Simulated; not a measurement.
# How the lattice of AlAs takes up heat

AlAs, cubic, space group F4̄3m (No. 216), with a = 5.629 Å. The phonons behind the curve were computed with LDA by density-functional perturbation theory on 4 × 4 × 4 wavevectors (a plane-wave cutoff of 420 eV and 12 × 12 × 12 k-points), at the computed lattice constants.

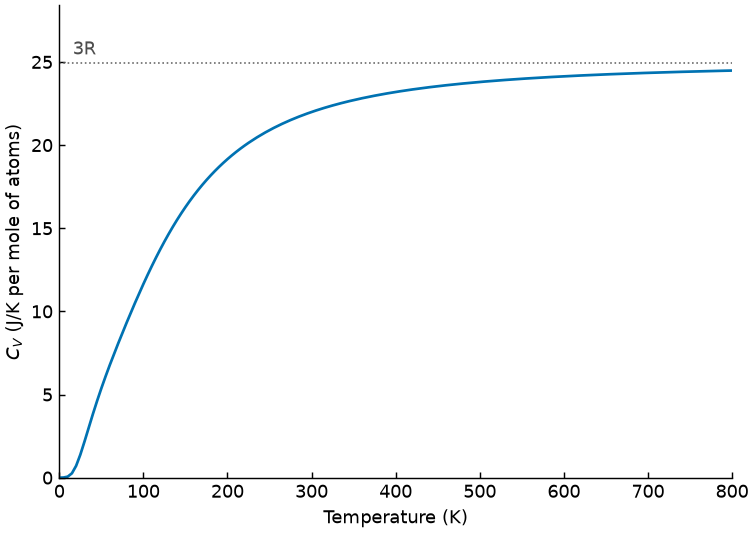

At 300 K the heat capacity is 22.0 J/K per mole of atoms, 88 % of the classical 3R = 24.9. Half of 3R is reached at 108 K and 90 % at 330 K. The highest phonon frequency is 394 cm⁻¹, which corresponds to 568 K: far below that temperature the stiffest modes are hardly excited. All of this is harmonic, at constant volume.

Measured cost: 2.9 min on 4 threads of Arm Neoverse V2, shared host (DFPT phonons, LDA, AlAs, 2 atoms, k-mesh 12×12×12, cutoff 420 eV, q-mesh 4×4×4).
